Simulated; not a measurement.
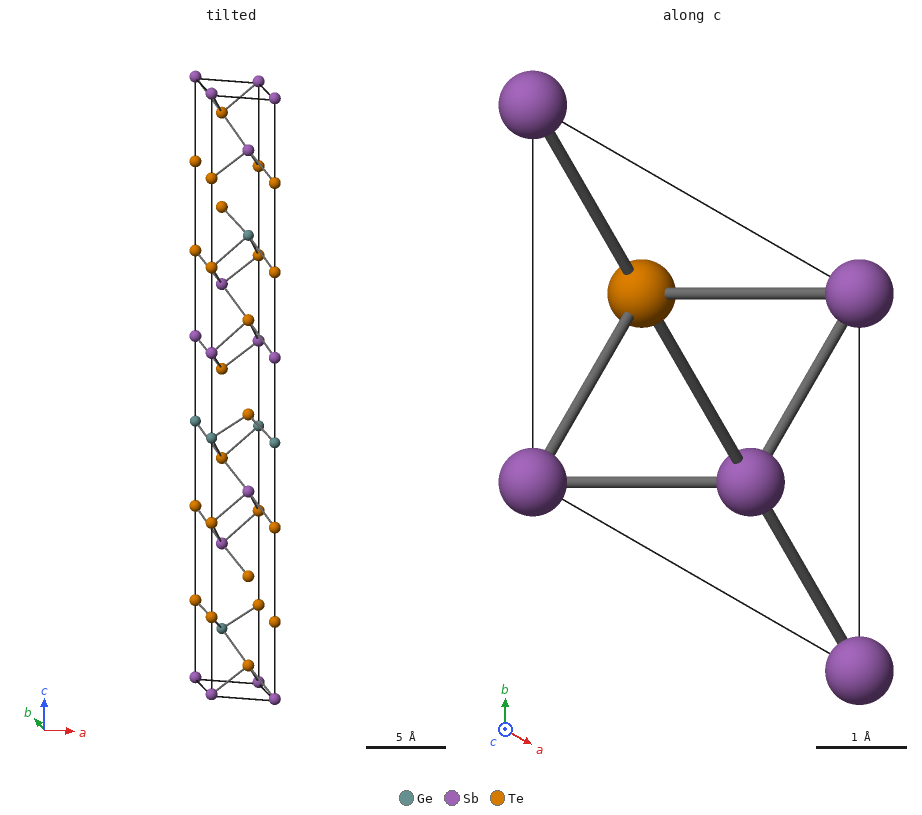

Drawn in the ball-and-stick manner and seen slightly off an axis and along the c axis. The lines enclose the conventional unit cell; boundary atoms appear with their images.

It has the composition GeSb₂Te₄. Space group R3m (No. 160), lattice rhombohedral (trigonal R). The cell has 21 atoms, namely 3 Ge, 6 Sb, 12 Te. Ge is coordinated by six Te in a distorted octahedral arrangement at about 2.8 to 3.1 Å. Sb is linked to six Te in a distorted octahedral arrangement at about 3.0 to 3.2 Å. By contacts within bonding range, the coordination numbers are Te 3 to 6 (mean 4.5). The bonds build GeSb2Te4 layers parallel to (001).

The initial geometry was a structure listed in the Materials Project. Earlier steps of the study, as a rule a relaxation of our own, may have changed the cell and positions, so they can lie some per cent off the listed ones. It was set up as input for a calculation with the program.

Cost: the LDA single point behind this (7 atoms in its input) was stopped at its time limit after 28 min of wall time on 4 threads of Intel Xeon Platinum 8259CL (Skylake/Cascade Lake), with a peak memory of 8.6 GiB. The host was shared with other jobs. The program was a development build.
